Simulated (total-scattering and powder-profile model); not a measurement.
# CoAsSe: the same powder, randomly packed and textured

CoAsSe, monoclinic, space group P2/m (No. 10); a = 4.834 Å, b = 3.561 Å, c = 5.788 Å and β = 91.3° (computed by DFT). The lines were simulated for Cu Kα₁ and Kα₂ radiation, once for crystallites that point in all directions alike and once for a sample with a preferred orientation. Lines that stand closer than their width are drawn as one, and each pattern is scaled to its own strongest.

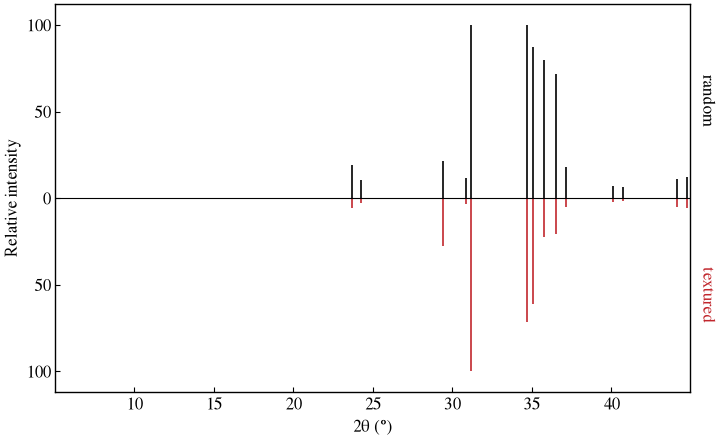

The clearest sign is the peak at 35.8°, (102̄): 80 % of the strongest in the random powder, 23 % in the textured one. The texture follows the March–Dollase function with parameter 0.5, under 1: crystallites lie mostly with (010) planes parallel to the sample's surface, as plates do, and reflections of planes near to them gain. All lines stay in place. Only the intensities mislead, for instance when they are used to find atomic positions or phase fractions. The structure is taken as given: this run doesn't tell whether it is the form that the compound takes at room conditions.
